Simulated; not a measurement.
## Pnnm (COD entry) AlH3, size series (192 atoms): a reference run and its variants

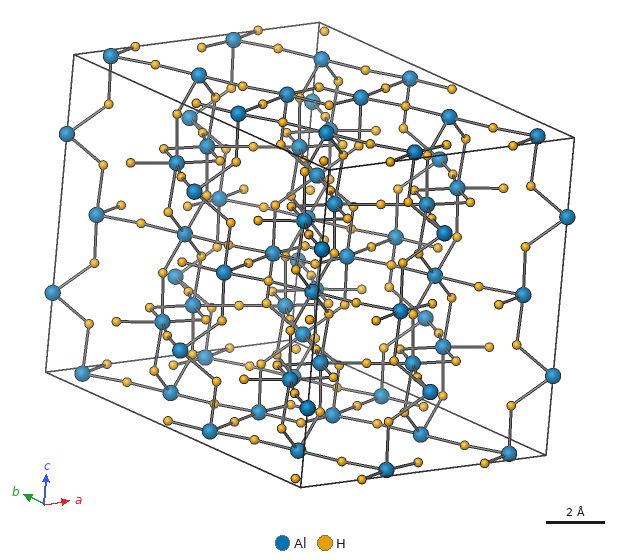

The cell (aluminium blue, hydrogen orange). Bonds to atoms that aren't drawn are left out. Some periodic images of atoms are drawn too.

The cell holds 192 atoms: 48 Al and 144 H. Its edges and angles: a = 10.761 Å, b = 14.711 Å, c = 11.550 Å, α = 90.0°, β = 90.0°, γ = 90.0°. It derives from AlH3 (Pnnm, COD entry), repeated 2×2×2. Pnnm (COD entry) AlH3 (cell 5.381, 7.356, 5.775, 90, 90, 90), 2 x 2 x 2 conventional cells; ideal positions.

Geometry: as built.

Reference run: Kohn-Sham DFT, PBE, PAW (set soft_2), plane waves, cutoff 750 eV, Γ point, fixed occupations.

| Property | Result |
| --- | --- |
| r.m.s. force component | 0.3667 eV/Å |
| gap (highest filled to lowest empty level) | 3.085 eV |
| SCF cycles | 7 |
| time | 17 s on 4 threads of Arm Neoverse V2, shared host |

Variants, in no order:
A. support functions medium, spacing 0.273 Å
B. support functions high
C. support functions medium, spacing 0.427 Å
D. support functions medium
E. support functions medium, spacing 0.356 Å

**Question.** Rank the variants by how far their forces lie from the reference's, least first.

B, D, A, E, C.

```
                                     variant  Δ force, r.m.s. (meV/Å)  share of r.m.s. force (%)  time over the reference's
                   B. support functions high                    0.074                     0.0203                        9.2
                 D. support functions medium                    0.298                     0.0813                        2.7
A. support functions medium, spacing 0.273 Å                     0.82                      0.224                        1.9
E. support functions medium, spacing 0.356 Å                     4.10                       1.12                        1.8
C. support functions medium, spacing 0.427 Å                     37.6                       10.3                        1.7
```

[Logs are printed without paths, hosts, clocks, repeated set-up lines and the standing remarks that a program may print on its own settings, such as how far it seeks lower states.]

[Hosts, paths, dates, database ids (printed as entryN), source tags and the programs' standing remarks are cut or masked in the printed files.]
